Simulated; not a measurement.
# Band structure of MgF₂

Sellaite (MgF₂) in the tetragonal space group P4₂/mnm, with a = 4.625 Å and c = 3.052 Å. The bands below were taken from a PBE calculation by the program (a plane-wave cutoff of 420 eV and 6 × 6 × 8 k-points). Dots are the computed points. Zero is the top of the valence band.

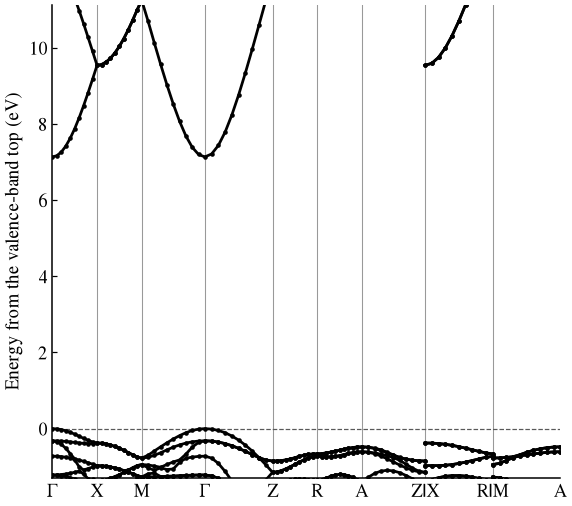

Both band edges lie at Γ on this path. The smallest gap on the path, 7.13 eV, is a vertical one to within 0.01 eV. PBE as a rule gives too small a gap, so the measured one is probably larger.

| point | highest filled (eV) | lowest empty (eV) | difference (eV) |
| --- | --- | --- | --- |
| Γ | 0.00 | 7.13 | 7.13 |
| X | −0.38 | 9.54 | 9.92 |
| M | −0.77 | 11.25 | 12.02 |
| Z | −0.85 | 11.87 | 12.72 |
| R | −0.66 | 12.78 | 13.45 |
| A | −0.48 | 13.34 | 13.82 |

Some of these levels lie outside the frame of the plot.

Cost of the run (SCF and bands, PBE, MgF2, 6 atoms, k-mesh 6×6×8, cutoff 420 eV): 11 s of wall time on 1 × NVIDIA H100 80GB HBM3 (shared by up to 3 runs) with 4 threads of AMD EPYC 7R13 (Zen 3), shared host.
